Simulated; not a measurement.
Molecular dynamics, with input and output: CHBrF2

System: CHBrF2.
Method: RKS BLYP-d3bj/6-31G*.

The geometry comes from this level: PBE0-D4/def2-TZVP. Figures and captions count atoms from 1; the log counts them from 0 in places.

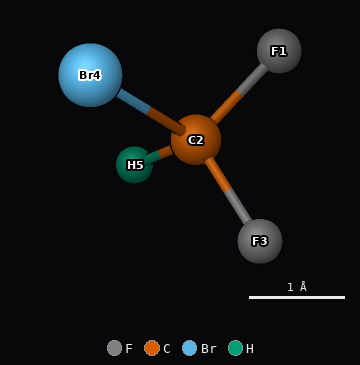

Fig. 1: The structure as given in the input (ball-and-stick view, seen at a tilt; atoms are numbered from 1 in the order of the input). Bond lengths as drawn: Br–C 1.94 Å, C–F 1.33 Å and C–H 1.09 Å.

### The input
```yaml
crystal:
  periodic: [false, false, false]
  atoms:
    - {symbol: F, position_ang: [0.184843, -0.638789, 1.192701]}
    - {symbol: C, position_ang: [0.151785, 0.004514, 0.026641]}
    - {symbol: F, position_ang: [0.717377, -0.768461, -0.899232]}
    - {symbol: Br, position_ang: [-1.685534, 0.375154, -0.464051]}
    - {symbol: H, position_ang: [0.681530, 0.953982, 0.102642]}
basis:
  gaussian: {orbitals: "6-31G*"}
hamiltonian: {xc: {name: BLYP}, dispersion: d3bj}
md: {timestep: 0.5 fs, n_steps: 20, ensemble: nvt_nose_hoover, temperature: 700, initial_velocities: maxwell_boltzmann, seed: 9}
```

Hardware: 4 threads of Arm Neoverse V1, 23 GiB of memory available, shared host.

Command:
```bash
dft run in.yaml --threads 4 --pin off --events-out ev --progress --plain --max-ram 10444MiB
```

### What the program printed
```
Functional definition: BLYP
  name "BLYP"
  cite "Becke, Phys. Rev. A 38, 3098 (1988) doi:10.1103/PhysRevA.38.3098"
  cite "Lee, Yang & Parr, Phys. Rev. B 37, 785 (1988) doi:10.1103/PhysRevB.37.785"
  parameter beta = 0.0042
  parameter a = 0.04918
  parameter b = 0.132
  parameter c = 0.2533
  parameter d = 0.349
  exchange = b88_x(beta = beta)
  correlation = lyp_c(a = a, b = b, c = c, d = d)
817 factors; their error is unknown
mean field evaluation 1: about -76523.2865 eV, gradient 2.9e1 eV
mean field evaluation 2: about -76521.5716 eV, gradient 4.6e1 eV
mean field evaluation 4: about -76524.5071 eV, gradient 1.5e0 eV
mean field evaluation 8: about -76524.4682 eV, gradient 2.0e-1 eV
mean field evaluation 16: about -76524.4682 eV, gradient 3.2e-5 eV
mean field -76524.46824315 eV, -2812.2223377882 hartree, gradient 3.2e-5 eV, S^2 0.000000; 0 other end points of the search recorded, 0 dependent functions left out
the calculation of the forces begins
reference -76524.46845617 eV, -2812.2223456166 hartree; 30, 30 occupied and 52, 52 virtual orbitals, 817 factors
md step     0: t =     0.00 fs  T =   700.0 K  F+E_penalty+E_count = -76524.63433490 eV  E_kin = 0.271446 eV  conserved = -76524.36288890 eV  (26 SCF iters)
these checks for a lower state are left out or cut short: starts, cluster_reference, orbital_swaps, neighbouring_geometries, increment
817 factors; their error is unknown
mean field -76524.46550200 eV, -2812.2222370527 hartree, gradient 2.6e-5 eV, S^2 0.000000; 0 other end points of the search recorded, 0 dependent functions left out
[... from here on the field's lines of each further geometry are left out, up to the last ...]
md step     1: t =     0.50 fs  T =   693.0 K  F+E_penalty+E_count = -76524.63164730 eV  E_kin = 0.268749 eV  conserved = -76524.36289835 eV  (29 SCF iters)
md step     2: t =     1.00 fs  T =   670.0 K  F+E_penalty+E_count = -76524.62262675 eV  E_kin = 0.259811 eV  conserved = -76524.36281576 eV  (29 SCF iters)
md step     3: t =     1.50 fs  T =   633.9 K  F+E_penalty+E_count = -76524.60847775 eV  E_kin = 0.245799 eV  conserved = -76524.36267947 eV  (31 SCF iters)
md step     4: t =     2.00 fs  T =   589.9 K  F+E_penalty+E_count = -76524.59128402 eV  E_kin = 0.228756 eV  conserved = -76524.36253123 eV  (31 SCF iters)
md step     5: t =     2.50 fs  T =   544.0 K  F+E_penalty+E_count = -76524.57335808 eV  E_kin = 0.210960 eV  conserved = -76524.36240457 eV  (30 SCF iters)
md step     6: t =     3.00 fs  T =   501.3 K  F+E_penalty+E_count = -76524.55669789 eV  E_kin = 0.194388 eV  conserved = -76524.36232192 eV  (31 SCF iters)
md step     7: t =     3.50 fs  T =   465.1 K  F+E_penalty+E_count = -76524.54261726 eV  E_kin = 0.180342 eV  conserved = -76524.36229436 eV  (30 SCF iters)
md step     8: t =     4.00 fs  T =   436.5 K  F+E_penalty+E_count = -76524.53155415 eV  E_kin = 0.169260 eV  conserved = -76524.36232354 eV  (31 SCF iters)
md step     9: t =     4.50 fs  T =   414.4 K  F+E_penalty+E_count = -76524.52304020 eV  E_kin = 0.160679 eV  conserved = -76524.36240301 eV  (31 SCF iters)
md step    10: t =     5.00 fs  T =   395.5 K  F+E_penalty+E_count = -76524.51582519 eV  E_kin = 0.153368 eV  conserved = -76524.36251449 eV  (29 SCF iters)
md step    11: t =     5.50 fs  T =   375.5 K  F+E_penalty+E_count = -76524.50817974 eV  E_kin = 0.145626 eV  conserved = -76524.36262850 eV  (28 SCF iters)
md step    12: t =     6.00 fs  T =   350.1 K  F+E_penalty+E_count = -76524.49838050 eV  E_kin = 0.135770 eV  conserved = -76524.36270543 eV  (28 SCF iters)
md step    13: t =     6.50 fs  T =   316.5 K  F+E_penalty+E_count = -76524.48533857 eV  E_kin = 0.122751 eV  conserved = -76524.36270389 eV  (29 SCF iters)
md step    14: t =     7.00 fs  T =   275.3 K  F+E_penalty+E_count = -76524.46922238 eV  E_kin = 0.106760 eV  conserved = -76524.36260038 eV  (29 SCF iters)
md step    15: t =     7.50 fs  T =   230.9 K  F+E_penalty+E_count = -76524.45178916 eV  E_kin = 0.089540 eV  conserved = -76524.36240917 eV  (29 SCF iters)
md step    16: t =     8.00 fs  T =   191.1 K  F+E_penalty+E_count = -76524.43611480 eV  E_kin = 0.074104 eV  conserved = -76524.36219204 eV  (29 SCF iters)
md step    17: t =     8.50 fs  T =   164.4 K  F+E_penalty+E_count = -76524.42560558 eV  E_kin = 0.063766 eV  conserved = -76524.36204100 eV  (26 SCF iters)
md step    18: t =     9.00 fs  T =   156.8 K  F+E_penalty+E_count = -76524.42260243 eV  E_kin = 0.060797 eV  conserved = -76524.36202801 eV  (29 SCF iters)
md step    19: t =     9.50 fs  T =   168.6 K  F+E_penalty+E_count = -76524.42729902 eV  E_kin = 0.065383 eV  conserved = -76524.36216180 eV  (29 SCF iters)
the calculation of the forces begins
reference -76524.27081503 eV, -2812.2150824384 hartree; 30, 30 occupied and 52, 52 virtual orbitals, 817 factors
817 factors; their error is unknown
mean field evaluation 192: about -76524.2706 eV, gradient 1.1e-4 eV
mean field -76524.27060383 eV, -2812.2150746771 hartree, gradient 2.0e-5 eV, S^2 0.000000; 1 other end points of the search recorded, 0 dependent functions left out
the calculation of the forces begins
reference -76524.27081503 eV, -2812.2150824384 hartree; 30, 30 occupied and 52, 52 virtual orbitals, 817 factors
md step    20: t =    10.00 fs  T =   194.7 K  F+E_penalty+E_count = -76524.43762301 eV  E_kin = 0.075518 eV  conserved = -76524.36237975 eV  (27 SCF iters)
```

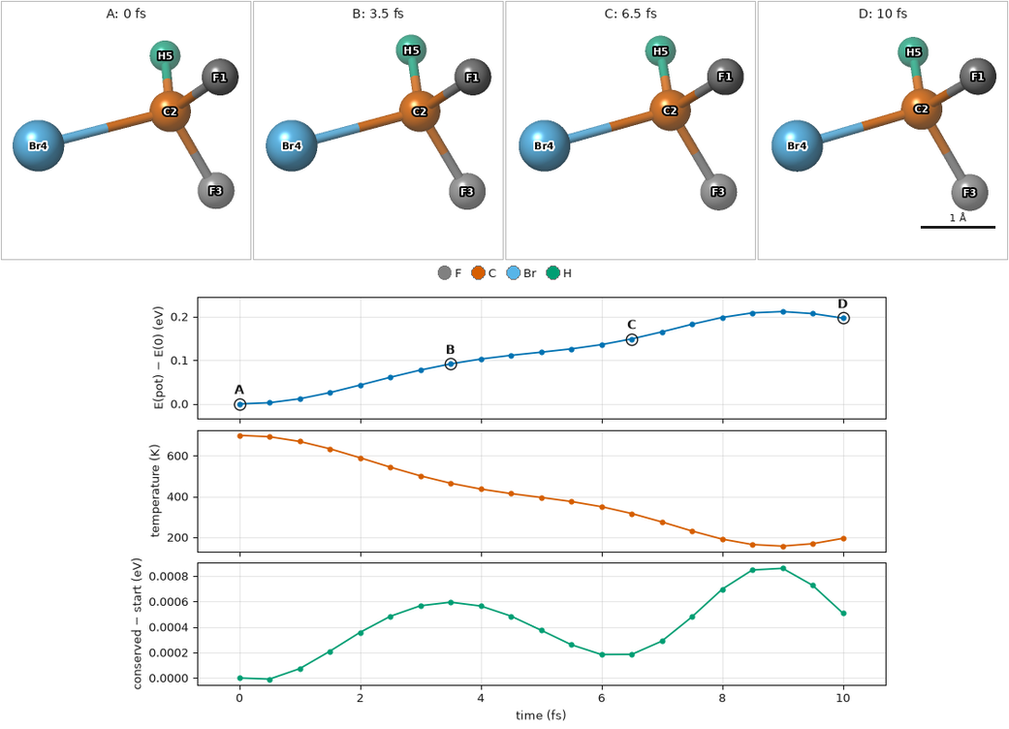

Fig. 2: Frames of the molecular dynamics (ball-and-stick, seen at a tilt) above the curves, on which the letters mark them. The trajectory kept here has 21 frames over 10 fs. The temperature starts at 700 K, ranges from 157 to 700 K and averages 256 K over the second half. The potential energy ends 0.197 eV above its first value. The conserved quantity stays within 0.00087 eV. After an unweighted best fit of the last frame on the first, the root-mean-square displacement is 0.06 Å.

```
Total energy: -76524.43783421 eV, -2812.2212202802 hartree
Atom 0 at     0.183020    -0.647697     1.212877 Å, force    -0.142152     0.528296    -0.119307 eV/Å
Atom 1 at     0.093048     0.065516     0.032454 Å, force     1.534226    -2.449230     0.477570 eV/Å
Atom 2 at     0.666703    -0.765382    -0.921052 Å, force     0.208750     0.830256     0.221184 eV/Å
Atom 3 at    -1.662636     0.366502    -0.465038 Å, force    -2.586493     0.421695    -0.532110 eV/Å
Atom 4 at     0.555789     1.022814     0.142577 Å, force     0.985668     0.668983    -0.047337 eV/Å
Dipole moment:     0.086147     0.279818     0.016521 e Å
```

### Trajectory as extended XYZ (Å, eV, eV/Å), 21 frames, from step=0 to step=20
```
5
Properties=species:S:1:pos:R:3:forces:R:3 step=0 time_fs=0.0 energy=-76524.63433 temperature=700.0
F     0.1848   -0.6388    1.1927   -0.0224  -0.5162   1.1276
C     0.1518    0.0045    0.0266    0.4637   0.5715   0.0826
F     0.7174   -0.7685   -0.8992    0.5022  -0.6440  -0.9335
Br   -1.6855    0.3752   -0.4641   -1.0794   0.2431  -0.2898
H     0.6815    0.9540    0.1026    0.1359   0.3456   0.0132
5
Properties=species:S:1:pos:R:3:forces:R:3 step=1 time_fs=0.5 energy=-76524.63165 temperature=693.0
F     0.1849   -0.6391    1.1930   -0.0386  -0.4756   1.0628
C     0.1460    0.0069    0.0259    0.7388   0.7869   0.1812
F     0.7144   -0.7684   -0.8998    0.4844  -0.5278  -0.8677
Br   -1.6839    0.3746   -0.4640   -1.1950   0.2442  -0.3152
H     0.6732    0.9708    0.1105    0.0104  -0.0278  -0.0610
5
Properties=species:S:1:pos:R:3:forces:R:3 step=2 time_fs=1.0 energy=-76524.62263 temperature=670.0
F     0.1849   -0.6394    1.1934   -0.0542  -0.4289   0.9905
C     0.1404    0.0094    0.0252    0.9970   0.9674   0.2816
F     0.7115   -0.7685   -0.9004    0.4638  -0.4102  -0.7981
Br   -1.6822    0.3741   -0.4639   -1.3107   0.2458  -0.3408
H     0.6648    0.9876    0.1182   -0.0959  -0.3741  -0.1332
5
Properties=species:S:1:pos:R:3:forces:R:3 step=3 time_fs=1.5 energy=-76524.60848 temperature=633.9
F     0.1849   -0.6398    1.1939   -0.0690  -0.3769   0.9128
C     0.1350    0.0122    0.0245    1.2285   1.0943   0.3798
F     0.7087   -0.7685   -0.9012    0.4409  -0.2927  -0.7261
Br   -1.6806    0.3736   -0.4638   -1.4261   0.2480  -0.3664
H     0.6562    1.0035    0.1255   -0.1743  -0.6726  -0.2000
5
Properties=species:S:1:pos:R:3:forces:R:3 step=4 time_fs=2.0 energy=-76524.59128 temperature=589.9
F     0.1850   -0.6403    1.1946   -0.0832  -0.3206   0.8313
C     0.1298    0.0151    0.0239    1.4280   1.1574   0.4724
F     0.7059   -0.7687   -0.9020    0.4165  -0.1764  -0.6528
Br   -1.6791    0.3732   -0.4638   -1.5404   0.2510  -0.3917
H     0.6473    1.0177    0.1324   -0.2210  -0.9114  -0.2592
5
Properties=species:S:1:pos:R:3:forces:R:3 step=5 time_fs=2.5 energy=-76524.57336 temperature=544.0
F     0.1850   -0.6408    1.1953   -0.0966  -0.2610   0.7481
C     0.1249    0.0183    0.0234    1.5934   1.1526   0.5566
F     0.7032   -0.7688   -0.9030    0.3913  -0.0626  -0.5792
Br   -1.6776    0.3727   -0.4638   -1.6531   0.2551  -0.4166
H     0.6377    1.0298    0.1387   -0.2349  -1.0842  -0.3089
5
Properties=species:S:1:pos:R:3:forces:R:3 step=6 time_fs=3.0 energy=-76524.55670 temperature=501.3
F     0.1850   -0.6413    1.1962   -0.1093  -0.1992   0.6648
C     0.1204    0.0218    0.0230    1.7239   1.0792   0.6300
F     0.7005   -0.7690   -0.9040    0.3659   0.0481  -0.5062
Br   -1.6761    0.3722   -0.4637   -1.7637   0.2603  -0.4408
H     0.6277    1.0393    0.1442   -0.2168  -1.1884  -0.3478
5
Properties=species:S:1:pos:R:3:forces:R:3 step=7 time_fs=3.5 energy=-76524.54262 temperature=465.1
F     0.1850   -0.6418    1.1971   -0.1211  -0.1360   0.5829
C     0.1161    0.0254    0.0228    1.8191   0.9380   0.6905
F     0.6978   -0.7691   -0.9050    0.3411   0.1547  -0.4344
Br   -1.6747    0.3717   -0.4637   -1.8714   0.2665  -0.4640
H     0.6170    1.0459    0.1489   -0.1677  -1.2232  -0.3750
5
Properties=species:S:1:pos:R:3:forces:R:3 step=8 time_fs=4.0 energy=-76524.53155 temperature=436.5
F     0.1849   -0.6424    1.1981   -0.1318  -0.0724   0.5035
C     0.1123    0.0292    0.0227    1.8785   0.7300   0.7366
F     0.6953   -0.7692   -0.9061    0.3174   0.2565  -0.3644
Br   -1.6734    0.3713   -0.4637   -1.9753   0.2738  -0.4860
H     0.6060    1.0496    0.1528   -0.0888  -1.1879  -0.3897
5
Properties=species:S:1:pos:R:3:forces:R:3 step=9 time_fs=4.5 energy=-76524.52304 temperature=414.4
F     0.1849   -0.6430    1.1992   -0.1412  -0.0090   0.4275
C     0.1088    0.0332    0.0227    1.9018   0.4564   0.7668
F     0.6927   -0.7693   -0.9073    0.2954   0.3529  -0.2967
Br   -1.6721    0.3708   -0.4637   -2.0745   0.2821  -0.5063
H     0.5948    1.0505    0.1556    0.0185  -1.0824  -0.3912
5
Properties=species:S:1:pos:R:3:forces:R:3 step=10 time_fs=5.0 energy=-76524.51582 temperature=395.5
F     0.1848   -0.6435    1.2003   -0.1491   0.0537   0.3555
C     0.1057    0.0373    0.0229    1.8886   0.1193   0.7801
F     0.6902   -0.7694   -0.9085    0.2755   0.4431  -0.2317
Br   -1.6709    0.3704   -0.4638   -2.1679   0.2914  -0.5246
H     0.5837    1.0488    0.1576    0.1529  -0.9076  -0.3793
5
Properties=species:S:1:pos:R:3:forces:R:3 step=11 time_fs=5.5 energy=-76524.50818 temperature=375.5
F     0.1847   -0.6441    1.2015   -0.1554   0.1153   0.2879
C     0.1030    0.0413    0.0232    1.8402  -0.2762   0.7762
F     0.6877   -0.7694   -0.9098    0.2580   0.5265  -0.1696
Br   -1.6697    0.3699   -0.4638   -2.2542   0.3017  -0.5405
H     0.5729    1.0449    0.1586    0.3113  -0.6672  -0.3540
5
Properties=species:S:1:pos:R:3:forces:R:3 step=12 time_fs=6.0 energy=-76524.49838 temperature=350.1
F     0.1846   -0.6446    1.2027   -0.1599   0.1752   0.2249
C     0.1007    0.0454    0.0237    1.7605  -0.7197   0.7559
F     0.6853   -0.7693   -0.9110    0.2431   0.6022  -0.1108
Br   -1.6687    0.3695   -0.4639   -2.3324   0.3128  -0.5536
H     0.5628    1.0394    0.1588    0.4888  -0.3705  -0.3164
5
Properties=species:S:1:pos:R:3:forces:R:3 step=13 time_fs=6.5 energy=-76524.48534 temperature=316.5
F     0.1845   -0.6452    1.2040   -0.1627   0.2331   0.1664
C     0.0987    0.0493    0.0244    1.6569  -1.1923   0.7216
F     0.6828   -0.7691   -0.9123    0.2309   0.6692  -0.0554
Br   -1.6676    0.3691   -0.4640   -2.4015   0.3248  -0.5636
H     0.5539    1.0331    0.1582    0.6764  -0.0349  -0.2689
5
Properties=species:S:1:pos:R:3:forces:R:3 step=14 time_fs=7.0 energy=-76524.46922 temperature=275.3
F     0.1843   -0.6457    1.2052   -0.1638   0.2885   0.1124
C     0.0970    0.0529    0.0251    1.5422  -1.6645   0.6773
F     0.6805   -0.7689   -0.9136    0.2211   0.7267  -0.0036
Br   -1.6667    0.3687   -0.4641   -2.4605   0.3375  -0.5702
H     0.5466    1.0266    0.1570    0.8610   0.3117  -0.2158
5
Properties=species:S:1:pos:R:3:forces:R:3 step=15 time_fs=7.5 energy=-76524.45179 temperature=230.9
F     0.1842   -0.6461    1.2065   -0.1633   0.3408   0.0626
C     0.0957    0.0562    0.0261    1.4333  -2.0969   0.6287
F     0.6781   -0.7686   -0.9148    0.2138   0.7736   0.0443
Br   -1.6658    0.3683   -0.4642   -2.5089   0.3509  -0.5732
H     0.5414    1.0209    0.1552    1.0251   0.6317  -0.1624
5
Properties=species:S:1:pos:R:3:forces:R:3 step=16 time_fs=8.0 energy=-76524.43612 temperature=191.1
F     0.1840   -0.6466    1.2078   -0.1614   0.3890   0.0173
C     0.0946    0.0591    0.0271    1.3503  -2.4449   0.5819
F     0.6758   -0.7681   -0.9161    0.2087   0.8091   0.0881
Br   -1.6650    0.3679   -0.4643   -2.5464   0.3646  -0.5723
H     0.5386    1.0167    0.1531    1.1488   0.8822  -0.1149
5
Properties=species:S:1:pos:R:3:forces:R:3 step=17 time_fs=8.5 energy=-76524.42561 temperature=164.4
F     0.1838   -0.6469    1.2091   -0.1583   0.4325  -0.0237
C     0.0938    0.0615    0.0283    1.3116  -2.6681   0.5422
F     0.6735   -0.7676   -0.9174    0.2056   0.8324   0.1278
Br   -1.6643    0.3676   -0.4645   -2.5728   0.3787  -0.5677
H     0.5386    1.0146    0.1507    1.2139   1.0245  -0.0785
5
Properties=species:S:1:pos:R:3:forces:R:3 step=18 time_fs=9.0 energy=-76524.42260 temperature=156.8
F     0.1835   -0.6472    1.2103   -0.1540   0.4706  -0.0603
C     0.0933    0.0634    0.0296    1.3296  -2.7410   0.5126
F     0.6712   -0.7670   -0.9186    0.2045   0.8435   0.1631
Br   -1.6637    0.3672   -0.4647   -2.5883   0.3929  -0.5594
H     0.5415    1.0150    0.1481    1.2082   1.0340  -0.0560
5
Properties=species:S:1:pos:R:3:forces:R:3 step=19 time_fs=9.5 energy=-76524.42730 temperature=168.6
F     0.1833   -0.6475    1.2116   -0.1487   0.5026  -0.0922
C     0.0930    0.0647    0.0310    1.4067  -2.6610   0.4922
F     0.6689   -0.7662   -0.9198    0.2055   0.8426   0.1943
Br   -1.6631    0.3668   -0.4648   -2.5928   0.4073  -0.5475
H     0.5473    1.0178    0.1454    1.1293   0.9085  -0.0467
5
Properties=species:S:1:pos:R:3:forces:R:3 step=20 time_fs=10.0 energy=-76524.43762 temperature=194.7
F     0.1830   -0.6477    1.2129   -0.1422   0.5283  -0.1193
C     0.0930    0.0655    0.0325    1.5342  -2.4492   0.4776
F     0.6667   -0.7654   -0.9211    0.2087   0.8303   0.2212
Br   -1.6626    0.3665   -0.4650   -2.5865   0.4217  -0.5321
H     0.5558    1.0228    0.1426    0.9857   0.6690  -0.0473
```

### Summary

```json
{"quantity": "outcome", "value": "finished"}
{"quantity": "mean temperature over the second half", "value": "256 K"}
{"quantity": "trajectory", "value": "20 steps, 10 fs"}
{"quantity": "ensemble", "value": "nvt_nose_hoover"}
{"quantity": "temperature in the input", "value": "700 K"}
{"quantity": "time step", "value": "0.5 fs"}
{"quantity": "potential energy (last step)", "value": "−76524.4378 eV"}
{"quantity": "mean-field energy (last step)", "value": "−76524.2708 eV"}
{"quantity": "dispersion energy (last step)", "value": "−0.1670 eV"}
{"quantity": "SCF solution under orbital rotations (last step)", "value": "stable"}
{"quantity": "largest force (length of the vector) (last step)", "value": "2.929 eV/Å"}
{"quantity": "dipole moment (last step)", "value": "1.41 D"}
{"quantity": "wall time", "value": "13 s (CPU time 46 s)"}
{"quantity": "peak memory", "value": "0.14 GiB"}
```

### Notes

So short a trajectory is not equilibrated. The mean temperature stays far from the 700 K of the thermostat over the second half: the run isn't equilibrated.
